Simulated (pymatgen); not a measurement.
# Ba₃Rh₄Ge₁₆ seen with X-rays and with neutrons

Ba₃Rh₄Ge₁₆ in the tetragonal space group I4/mmm, with a = 6.564 Å and c = 22.037 Å. The two patterns below are simulations from the same structure, for Cu Kα radiation (1.5418 Å) and neutrons of 1.494 Å (without magnetic scattering). The axis Q = 4π sin θ/λ doesn’t depend on the wavelength, so lines of the same planes stand at the same place.

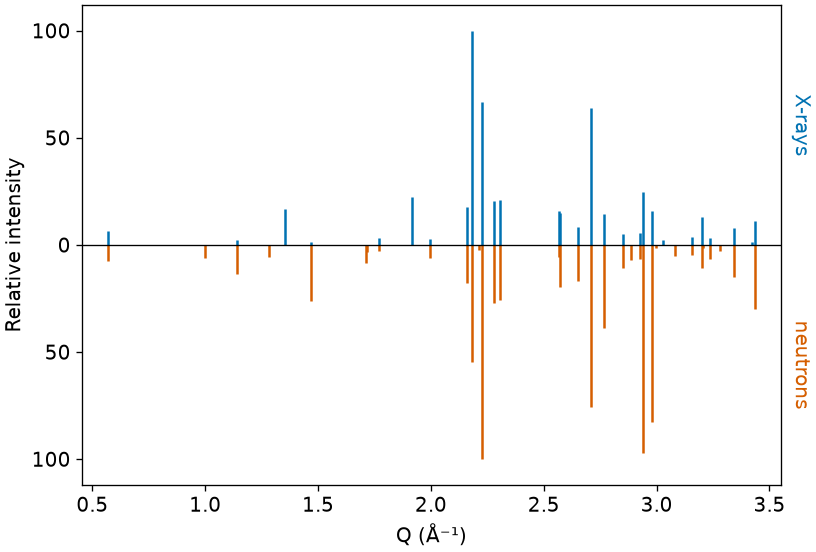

In the range that both cover, (116) (d = 2.880 Å) is the strongest line with X-rays and (204) (d = 2.820 Å) with neutrons. (224) goes from 25 % with X-rays to 97 % with neutrons. (116) goes from 100 % with X-rays to 55 % with neutrons. X-rays scatter from electrons, so Ba with 56 of them outweighs Ge with 32, and the atoms' scattering falls off towards high Q. Neutrons scatter from nuclei, without such a fall-off, and with scattering lengths that have nothing to do with the number of electrons: 5.1 fm for Ba, 5.9 fm for Rh and 8.2 fm for Ge. Both patterns are scaled to their strongest line in the range shown; lines under about 1 % are missing.

Measured cost of the runs behind these results (pymatgen, Ba3Ge16Rh4), all on 1 thread of Arm Neoverse V2, shared host:

| run | wall time |
| --- | --- |
| X-ray powder pattern | 1.2 s |
| neutron powder pattern | 1.2 s |
